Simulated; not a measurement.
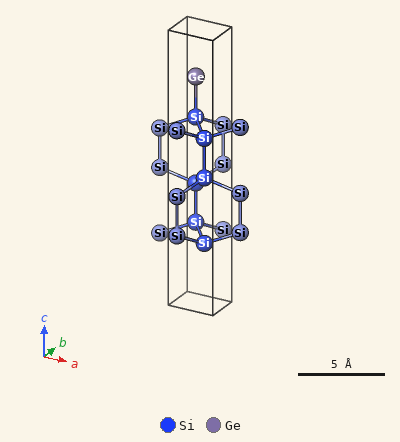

**Figure 1.** The structure (ball-and-stick view of the cell of the calculation, with the vacuum cut short, seen slightly off an axis; neighbours outside the cell are drawn fainter). Near neighbours in the crystal (not all of them lie inside the picture): Si has 3 Si at 2.35 Å; Si has 4 Si at 2.34 to 2.38 Å; Si has 1 Ge at 2.44 Å and 3 Si at 2.35 Å; Ge has 1 Si at 2.44 Å.

**Run report: GeSi$_{6}$, single-point calculation**

The run: single-point calculation of GeSi$_{6}$ (slab, 7 atoms in the cell). Method and program: DFT, PBEsol, plane waves, PAW, spin-polarised.

The structure derives from a Materials Project entry. Some settings of this run were made unusual or wrong on purpose.

**Log**
```
Warning: basis.ecutwfc = 120 eV is below the records' recommended 420 eV, and the density's cutoff is lower with it unless basis.ecutrho_ratio is high enough to keep the records' density cutoff: compare with a run at a higher cutoff
Engine: dft, x86_64-unknown-linux-gnu
Pseudopotentials: kind: paw
Pseudopotential: Si, paw, valence charge 4, recommended cutoff 420 eV (normal), Si.paw
Pseudopotential: Ge, paw, valence charge 14, recommended cutoff 420 eV (normal), Ge.paw
Functional definition: PBEsol
  exchange = pbesol_x
  correlation = pbesol_c
Crystal: 7 atoms, lattice volume = 330.948 Å³
Basis set: ecut = 120 eV, 989 PW (Γ), exchange–correlation on 30×30×192 points (8 copies of the dense FFT grid, shifted against one another)
Bands: 27, of which v1, the nominal top of the filled ones, is band 19 counted from 1 (18 counted from 0)
Symmetry: 2 space group operations
k-points: 25 of 81 (time reversal used)
Non-local potential: Si, projectors of the file, l = 0: 2, l = 1: 2, l = 2: 2
Non-local potential: Ge, projectors of the file, l = 0: 2, l = 1: 2, l = 2: 3, l = 3: 1
PAW form: soft (Blöchl's): semilocal exchange-correlation on the pseudo side does not see the compensation charge
PAW frozen core: Si, regenerated for the run's functional, and the local potential with it (the file was generated under x = pbe(κ = 0.804, μ = 0.2195149727645171), c = pbe(β = 0.06672455060314922))
PAW frozen core: Ge, regenerated for the run's functional, and the local potential with it (the file was generated under x = pbe(κ = 0.804, μ = 0.2195149727645171), c = pbe(β = 0.06672455060314922))
PAW one-centre angular grid: Si, 110 points (default); XC on 64 Gauss nodes
PAW one-centre angular grid: Ge, 590 points (default); XC on 64 Gauss nodes
Initial density: superposition of atomic densities (neutral atoms: chi_scale 0, normalization atom)
Starting moments: Σ|m| = 2 μB on 1 of 7 sites
Initial wavefunctions: pseudopotential atomic-orbital guess
Functional: x = pbesol(κ = 0.804, μ = 0.12345679012345678), c = pbesol(β = 0.046)
SCF iter   1: F=—  HF=-7894.633720 eV  |F-HF|=—  |Δ(HF+E_count)|=         —  Δρ=1.22e-1 (↑1.22e-1 ↓2.97e-2)  dr2=4.78e1  dr2_m=7.65e0  M=0.325 μB ∫|m|=0.354 μB  β_m=0.30  ethr=3.10e-3  p=0.003 e·Å  D=1.72e-3 V/Å  ΔV_dip=-0.04 eV  dr2_dipole=5.76e0  V_vac-E_F(+/−)=6.09/6.13 eV  ⟨swp⟩=7.6  Hψ=7042  notcnv=0  defer=1
efield: sawtooth ramp at fractional position 0.9888 (placed from the atoms, in the widest stretch of the axis that holds none; the zero of the levels goes with the place), width 0.0400; the density the first Hamiltonian is built on has a dipole p = 0.003 e·Å; the dipole correction subtracts the counter field D = 1.72e-3 V/Å, which shifts the + side's vacuum level by -0.04 eV against the − side's; the planar-averaged density in the ramp window peaks in size at 1.8e-3 e/Å³
preconditioner: auto → LDOS  [metal: Δε(μ)=0.021 eV  Ē_g=7.867 eV  σ=0.050 eV  W_gap=0.23  n_scr=20 (ndim 8)  ℏωp=10.9 eV  f_vac=0.357  D(μ)=6.59/eV (n_scr^D=20)]
spin=Collinear: LDOS preconditioning applied to the charge; magnetization (m = ρ↑ − ρ↓) channel mixes plain (no charge-response kernel on spin).
SCF iter   2: F=—  HF=-7861.602378 eV  |F-HF|=—  |Δ(HF+E_count)|=    3.30e1  Δρ=7.35e-2 (↑7.35e-2 ↓1.68e-2)  dr2=1.07e1  dr2_m=3.82e0  M=0.347 μB ∫|m|=0.381 μB  β_m=0.30  ethr=3.10e-3  p=-0.025 e·Å  D=-1.39e-2 V/Å  ΔV_dip=0.36 eV  dr2_dipole=7.74e-1  V_vac-E_F(+/−)=6.53/6.17 eV  ⟨swp⟩=3.0  Hψ=4159  notcnv=0  defer=124  κ⁻¹=1.0e0(r=1)
SCF iter   3: F=—  HF=-7850.500313 eV  |F-HF|=—  |Δ(HF+E_count)|=    1.11e1  Δρ=4.55e-2 (↑4.55e-2 ↓1.48e-2)  dr2=1.07e1  dr2_m=1.87e0  M=0.333 μB ∫|m|=0.359 μB  β_m=0.30  ethr=3.10e-3  p=-0.054 e·Å  D=-2.94e-2 V/Å  ΔV_dip=0.77 eV  dr2_dipole=6.18e0  V_vac-E_F(+/−)=6.97/6.21 eV  ⟨swp⟩=2.8  Hψ=2889  notcnv=0  defer=127  κ⁻¹=1.3e-3(r=2)
SCF iter   4: F=—  HF=-7845.593563 eV  |F-HF|=—  |Δ(HF+E_count)|=    4.91e0  Δρ=2.61e-2 (↑2.61e-2 ↓9.79e-3)  dr2=9.81e0  dr2_m=8.98e-1  M=0.430 μB ∫|m|=0.441 μB  β_m=0.30  ethr=3.10e-3  p=-0.161 e·Å  D=-8.78e-2 V/Å  ΔV_dip=2.29 eV  dr2_dipole=4.47e0  V_vac-E_F(+/−)=8.17/5.89 eV  ⟨swp⟩=2.6  Hψ=2806  notcnv=0  defer=119  κ⁻¹=5.4e-4(r=3)
SCF iter   5: F=—  HF=-7844.851643 eV  |F-HF|=—  |Δ(HF+E_count)|=   7.42e-1  Δρ=1.39e-2 (↑1.09e-2 ↓1.39e-2)  dr2=5.22e-1  dr2_m=4.38e-1  M=0.516 μB ∫|m|=0.526 μB  β_m=0.30  ethr=3.10e-3  p=-0.173 e·Å  D=-9.47e-2 V/Å  ΔV_dip=2.47 eV  dr2_dipole=1.93e-3  V_vac-E_F(+/−)=8.36/5.90 eV  ⟨swp⟩=2.1  Hψ=2864  notcnv=0  defer=123  κ⁻¹=1.2e-4(r=4)
SCF iter   6: F=—  HF=-7844.942575 eV  |F-HF|=—  |Δ(HF+E_count)|=   9.09e-2  Δρ=1.07e-2 (↑8.01e-3 ↓1.07e-2)  dr2=1.35e0  dr2_m=2.14e-1  M=0.711 μB ∫|m|=0.716 μB  β_m=0.30  ethr=1.37e-3  p=-0.184 e·Å  D=-1.01e-1 V/Å  ΔV_dip=2.63 eV  dr2_dipole=4.03e-1  V_vac-E_F(+/−)=8.43/5.82 eV  ⟨swp⟩=1.0  Hψ=1338  notcnv=0  defer=123  κ⁻¹=3.8e-5(r=5)
SCF iter   7: F=—  HF=-7844.850279 eV  |F-HF|=—  |Δ(HF+E_count)|=   9.23e-2  Δρ=7.03e-3 (↑5.65e-3 ↓7.03e-3)  dr2=7.48e-2  dr2_m=1.17e-1  M=0.703 μB ∫|m|=0.707 μB  β_m=0.30  ethr=1.37e-3  p=-0.186 e·Å  D=-1.02e-1 V/Å  ΔV_dip=2.65 eV  dr2_dipole=1.07e-4  V_vac-E_F(+/−)=8.17/5.53 eV  ⟨swp⟩=2.1  Hψ=1650  notcnv=0  defer=123  κ⁻¹=2.5e-6(r=6)
SCF iter   8: F=—  HF=-7844.875813 eV  |F-HF|=—  |Δ(HF+E_count)|=   2.55e-2  Δρ=5.38e-3 (↑5.38e-3 ↓4.14e-3)  dr2=7.07e-2  dr2_m=6.34e-2  M=0.782 μB ∫|m|=0.785 μB  β_m=0.30  ethr=1.97e-4  p=-0.185 e·Å  D=-1.01e-1 V/Å  ΔV_dip=2.65 eV  dr2_dipole=4.06e-2  V_vac-E_F(+/−)=8.13/5.50 eV  ⟨swp⟩=2.1  Hψ=2796  notcnv=0  defer=127  κ⁻¹=2.5e-6(r=7)
SCF iter   9: F=—  HF=-7844.876593 eV  |F-HF|=—  |Δ(HF+E_count)|=   7.80e-4  Δρ=3.46e-3 (↑3.46e-3 ↓3.31e-3)  dr2=1.44e-2  dr2_m=3.40e-2  M=0.816 μB ∫|m|=0.821 μB  β_m=1.20  ethr=1.86e-4  p=-0.213 e·Å  D=-1.16e-1 V/Å  ΔV_dip=3.04 eV  dr2_dipole=3.83e-3  V_vac-E_F(+/−)=8.28/5.26 eV  ⟨swp⟩=2.2  Hψ=2198  notcnv=0  defer=127
Mixer restart at iter 9: flushing history
spin-set hold released at iteration 9 (site moments contracting): the magnetisation degrees of freedom join the quasi-Newton model from the next iteration; the mixer history was flushed
SCF iter  10: F=—  HF=-7844.899277 eV  |F-HF|=—  |Δ(HF+E_count)|=   2.27e-2  Δρ=1.01e-3 (↑6.91e-4 ↓1.01e-3)  dr2=1.83e-2  dr2_m=1.62e-3  M=0.868 μB ∫|m|=0.881 μB  β_m=0.32  ethr=3.79e-5  p=-0.213 e·Å  D=-1.16e-1 V/Å  ΔV_dip=3.04 eV  dr2_dipole=5.60e-3  V_vac-E_F(+/−)=8.26/5.24 eV  ⟨swp⟩=2.2  Hψ=2215  notcnv=0  defer=125
density mixer auto → msr1: a metal under ldos (density of states about μ 0.72 of a free-electron gas's, 20 screened modes)
SCF iter  11: F=—  HF=-7844.908721 eV  |F-HF|=—  |Δ(HF+E_count)|=   9.44e-3  Δρ=7.05e-4 (↑4.97e-4 ↓7.05e-4)  dr2=6.97e-3  dr2_m=8.56e-4  M=0.872 μB ∫|m|=0.886 μB  β_m=0.66  ethr=3.79e-5  p=-0.215 e·Å  D=-1.18e-1 V/Å  ΔV_dip=3.07 eV  dr2_dipole=2.18e-3  V_vac-E_F(+/−)=8.27/5.21 eV  ⟨swp⟩=1.0  Hψ=1274  notcnv=0  defer=125
SCF iter  12: F=—  HF=-7844.918248 eV  |F-HF|=—  |Δ(HF+E_count)|=   9.53e-3  Δρ=1.89e-4 (↑1.89e-4 ↓1.24e-4)  dr2=7.97e-4  dr2_m=6.04e-5  M=0.891 μB ∫|m|=0.909 μB  β_m=0.68  ethr=1.83e-5  p=-0.221 e·Å  D=-1.21e-1 V/Å  ΔV_dip=3.15 eV  dr2_dipole=4.41e-4  V_vac-E_F(+/−)=8.31/5.18 eV  ⟨swp⟩=2.0  Hψ=1874  notcnv=0  defer=125
SCF iter  13: F=—  HF=-7844.918372 eV  |F-HF|=—  |Δ(HF+E_count)|=   1.23e-4  Δρ=9.42e-5 (↑9.42e-5 ↓8.08e-5)  dr2=1.34e-4  dr2_m=1.98e-5  M=0.892 μB ∫|m|=0.911 μB  β_m=0.84  ethr=2.10e-6  p=-0.219 e·Å  D=-1.20e-1 V/Å  ΔV_dip=3.13 eV  dr2_dipole=2.23e-5  V_vac-E_F(+/−)=8.30/5.18 eV  ⟨swp⟩=2.2  Hψ=1761  notcnv=0  defer=117
SCF iter  14: F=—  HF=-7844.918423 eV  |F-HF|=—  |Δ(HF+E_count)|=   5.09e-5  Δρ=2.80e-5 (↑2.80e-5 ↓2.44e-5)  dr2=5.40e-5  dr2_m=1.31e-6  M=0.892 μB ∫|m|=0.912 μB  β_m=0.81  ethr=3.52e-7  p=-0.220 e·Å  D=-1.20e-1 V/Å  ΔV_dip=3.14 eV  dr2_dipole=2.92e-5  V_vac-E_F(+/−)=8.31/5.19 eV  ⟨swp⟩=2.0  Hψ=1849  notcnv=0  defer=117
SCF iter  15: F=—  HF=-7844.918426 eV  |F-HF|=—  |Δ(HF+E_count)|=   3.13e-6  Δρ=9.19e-6 (↑6.48e-6 ↓9.19e-6)  dr2=2.75e-6  dr2_m=4.45e-8  M=0.893 μB ∫|m|=0.912 μB  β_m=0.70  ethr=1.42e-7  p=-0.219 e·Å  D=-1.20e-1 V/Å  ΔV_dip=3.13 eV  dr2_dipole=5.54e-8  V_vac-E_F(+/−)=8.30/5.19 eV  ⟨swp⟩=2.0  Hψ=1507  notcnv=0  defer=119
SCF iter  16: F=—  HF=-7844.918425 eV  |F-HF|=—  |Δ(HF+E_count)|=   4.17e-7  Δρ=2.00e-6 (↑2.00e-6 ↓1.93e-6)  dr2=8.13e-8  dr2_m=7.99e-9  M=0.893 μB ∫|m|=0.912 μB  β_m=0.73  ethr=2.63e-10  p=-0.219 e·Å  D=-1.20e-1 V/Å  ΔV_dip=3.13 eV  dr2_dipole=2.79e-8  V_vac-E_F(+/−)=8.30/5.19 eV  ⟨swp⟩=12.5  Hψ=7945  notcnv=0
SCF iter  17: F=—  HF=-7844.918425 eV  |F-HF|=—  |Δ(HF+E_count)|=   3.41e-8  Δρ=7.77e-7 (↑7.77e-7 ↓6.96e-7)  dr2=1.15e-8  dr2_m=1.10e-9  M=0.893 μB ∫|m|=0.912 μB  β_m=0.70  ethr=2.14e-10  p=-0.219 e·Å  D=-1.20e-1 V/Å  ΔV_dip=3.13 eV  dr2_dipole=2.39e-10  V_vac-E_F(+/−)=8.30/5.19 eV  ⟨swp⟩=3.2  Hψ=3412  notcnv=0
SCF iter  18: F=-7844.918425 eV  HF=-7844.918425 eV  |F-HF|=6.45e-10  |Δ(HF+E_count)|=   3.68e-9  Δρ=3.10e-7 (↑3.10e-7 ↓2.20e-7)  dr2=1.49e-9  dr2_m=1.50e-10  M=0.893 μB ∫|m|=0.912 μB  ethr=3.04e-11  p=-0.219 e·Å  D=-1.20e-1 V/Å  ΔV_dip=3.13 eV  dr2_dipole=5.73e-11  V_vac-E_F(+/−)=8.30/5.19 eV  ⟨swp⟩=3.0  Hψ=2991  notcnv=0
WARN: efield: at this solve's end the planar-averaged density reaches 1.66e-3 e/Å³ inside the ramp window [0.9505, 0.0670] (bound 1e-5 e/Å³), and -1.35e-3 e/Å³ on another of its planes; by the running means of the window's planes the mean density over a ramp is at most 6.38e-4 e/Å³, which is held to the bound (the quickstart, § The vacuum guard, A window that rings); the window's nearer edge stands 6.75 Å from this solve's nearest atom along the axis. Its work functions, free energy, forces, stress, dipole, levels and responses can be off, and this figure does not tell by how much. The cell may have no vacuum along `efield.axis`. A short vacuum, a low `basis.ecutwfc` or `basis.ecutrho_ratio` and negative occupations (`scf.occupations.method`) can put density there. See the manual's quickstart, § The vacuum guard
SCF 1 converged in 18 iterations: F = -7844.918425 eV  dr2 = 1.49e-9
  greatest PAW one-centre occupation: 1.037 electrons in one spin orbital (limit 2), on the Ge atom at site 6 (counted from 0), in its partial waves of l = 2
```

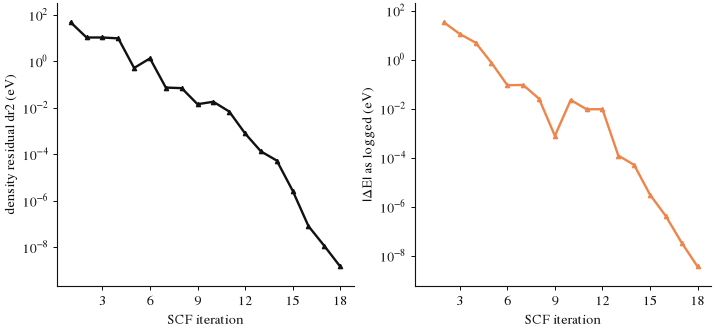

**Figure 2.** Convergence of the self-consistent field: density residual dr2 and size of the energy change against the SCF iteration. The residual comes down, with one marked jump up, by a factor of about 2.5, at step 6.

```
SCF converged after 18 iterations
Magnetization: 0.8925 μB (19.4463 up, 18.5537 down)
Absolute magnetization: 0.9126 μB (∫|ρ↑−ρ↓|, with the PAW one-centre terms)
Spin contamination: 0.0220 ħ² per cell (⟨S²⟩ above its minimum at these occupations)
Per-site moments (μB) at R_I (Å): [(0.19891368164218856, 0.9684117023827453), (0.0294517421635448, 0.9684117023827453), (0.04370113958781621, 0.9670695760226624), (0.018672734107786693, 0.9670695760226624), (0.010528481978839639, 0.9700611860269587), (0.011385526119563722, 0.9700611860269587), (0.019628505524760385, 1.0062893923150946)]
Free energy (F): -7844.918425 eV
Harris-Foulkes:  -7844.918425 eV  (|F-HF|=6.45e-10)
Internal energy: -7844.916036 eV  (E = F + TS)
E sigma→0 (E₀):  -7844.917230 eV
Entropy (-TS):   -0.002390 eV (-0.341 meV/atom)
Fermi energy:    -1.035521 eV
Dipole field:    D = -0.119741 V/Å  (p = -0.218999 e·Å, saw-weighted, corrected)
Work function:   Φ+ = 8.3039 eV (in doubt: plateau slope 6.3e-2 eV/Å)   Φ− = 5.1926 eV (in doubt: plateau slope 3.8e-2 eV/Å)
Levels:          The Fermi level and band energies are counted from a zero that moves with the ramp; work functions are not
Vacuum region:   at the solve's end the planar-averaged density reaches 1.66e-3 e/Å³ inside the ramp window [0.9505, 0.0670] (bound 1e-5 e/Å³), and -1.35e-3 e/Å³ on another of its planes; by the running means of the window's planes the mean density over a ramp is at most 6.38e-4 e/Å³, which is held to the bound (the quickstart, § The vacuum guard, A window that rings)
--- Per-component energies (eV) ---
  E_band       = -560.060222
  E_kinetic    = 462.506351
  E_local      = -15391.946454  (includes V_loc(G=0)·N_el)
  E_nonlocal   = 629.288891
  E_hartree    = 7302.344005
  E_xc         = -422.755032
  E_vxc        = -368.936014  (∫ρ·V_xc dr)
  E_paw        = -5014.576753  (= ΣΔE_a)
  E_vpaw       = -497.978023  (= ΣTr[D̂ρ^β])
  E_aug_tail   = -2.213056  (compensation charges beyond the density's cutoff)
  E_efield     = 0.013112  (sawtooth field / dipole correction)
  E_vefield    = 4.530921  (∫n·V_field dr)
  E_ewald      = 4591.315601
  E_core_change = 1.107300  (= ΣΔE_core)
  E_smearing   = -0.002390  (= −TS)
  E_closure    = -0.000000  (closes the sum)
  Σ components = -7844.918425   (vs F -7844.918425, Δ=0.00e0)
--- Forces (eV/Å), atoms counted from 1 ---
  atom   1  Si    -0.00024250    -0.00014001     0.24474248
  atom   2  Si    -0.00015639    -0.00009029    -0.65514769
  atom   3  Si    -0.00280878    -0.00162165     0.12329384
  atom   4  Si     0.00220651     0.00127393     0.14419891
  atom   5  Si    -0.00176940    -0.00102156     0.13392607
  atom   6  Si     0.00675615     0.00390066     1.96843436
  atom   7  Ge    -0.00410250    -0.00236858    -1.94792979
  max |Σ_I F_I| component: 1.15e-2 eV/Å
--- Band table (eV; the first three rows and the last of 50) ---
  k-point 0 ↑: bands = ["-40.4295", "-40.4293", "-39.3887", "-39.3882", "-39.2628", "-12.8267", "-12.1182", "-11.4549", "-10.4541", "-6.9516", "-4.7454", "-2.4275", "-1.9859", "-1.9843", "-1.3377", "-1.3371", "-0.8663", "-0.7970", "-0.7952", "0.5947", "1.1172", "1.1217", "1.3980", "1.7477", "1.7479", "2.1486", "2.6405"]
  k-point 1 ↑: bands = ["-41.8370", "-40.8669", "-40.7739", "-39.1973", "-39.1768", "-12.6823", "-11.9894", "-11.3339", "-10.3527", "-6.8844", "-4.7183", "-3.1064", "-2.5134", "-2.3159", "-2.2792", "-1.7019", "-1.6185", "-1.0638", "-0.8837", "0.6396", "1.0329", "1.0750", "1.8341", "1.9899", "2.2007", "2.4090", "2.8756"]
  k-point 2 ↑: bands = ["-42.1901", "-41.0770", "-40.9908", "-39.5866", "-39.0037", "-12.2569", "-11.6242", "-10.9859", "-10.0364", "-6.8389", "-5.0500", "-4.5730", "-3.8108", "-3.4398", "-2.8254", "-2.1505", "-1.9594", "-1.5822", "-1.2102", "-0.2902", "0.5465", "0.8818", "1.3271", "2.1539", "2.3272", "3.0594", "3.2682"]
  k-point 24 ↓: bands = ["-41.9049", "-40.3850", "-39.8424", "-37.1402", "-37.0664", "-10.7654", "-10.3599", "-9.5509", "-8.5748", "-8.2815", "-7.6455", "-6.9065", "-4.6227", "-3.9055", "-3.6154", "-3.1267", "-2.9106", "-2.1575", "-1.6761", "-0.7711", "0.1620", "0.9414", "1.4691", "1.8296", "2.1670", "2.5394", "2.8469"]
```

The run was set up as follows.

**Input file**
```yaml
crystal:
  lattice:
    - [3.8248883482, 0.0, 0.0]
    - [-1.9124441741, 3.3124504762, 0.0]
    - [0.0, 0.0, 26.1211317575]
  atoms:
    - { symbol: Si, position: [0.6666666667, 0.3333333333, 0.3254070336] }
    - { symbol: Si, position: [0.3333333333, 0.6666666666, 0.3559122529] }
    - { symbol: Si, position: [0.3333333333, 0.6666666666, 0.4464642099] }
    - { symbol: Si, position: [0.6665559539, 0.333277977, 0.4766201508] }
    - { symbol: Si, position: [0.665096657, 0.3325483285, 0.5677506707] }
    - { symbol: Si, position: [0.3317887705, 0.6658943852, 0.5987084154] }
    - { symbol: Ge, position: [0.3349971175, 0.6674985588, 0.6920989434], spin: 2.0 }
basis:
  ecutwfc: "120 eV"
kpoints:
  mp_grid: { grid: [9, 9, 1] }
hamiltonian:
  xc: pbesol
scf:
  occupations: { method: gaussian, width: 0.05 }
  max_iter: 60
output:
  forces: true
  eigenvalues: true
magnetization:
  spin_polarized: true
efield:
  axis: 3
  dipole_correction: true
  ramp_width: 0.04
```

Command:
```bash
dft run input.yaml --threads 1 --pin off --max-ram 2560MiB --backend cpu --events-out ev --progress --plain --runs-dir out
```

**Outcome**

| quantity | value |
| --- | --- |
| outcome | converged |
| electrons treated | 38 |
| free energy | −7844.9184 eV |
| Fermi energy | −1.036 eV |
| gap on the k-point mesh | none (metallic) |
| net moment of the cell | 0.89 μB |
| integrated absolute moment | 0.91 μB |
| largest force (length of the vector) | 1.968 eV/Å |
| hardware | 1 thread of AMD EPYC (Zen 5), 64 GiB of memory available, shared host |
| wall time | 5.4 s |
| peak memory | 0.35 GiB |

A setting was made wrong on purpose: a cutoff far too low (`basis.ecutwfc`). The plane-wave basis is far from complete, so energies, forces and above all the stress are wrong. The program still converged, but the numbers can't be taken as results for the intended system. The program warns: the cutoff is below the recommended one; the density in the vacuum is higher than it should be, so vacuum levels may be off.
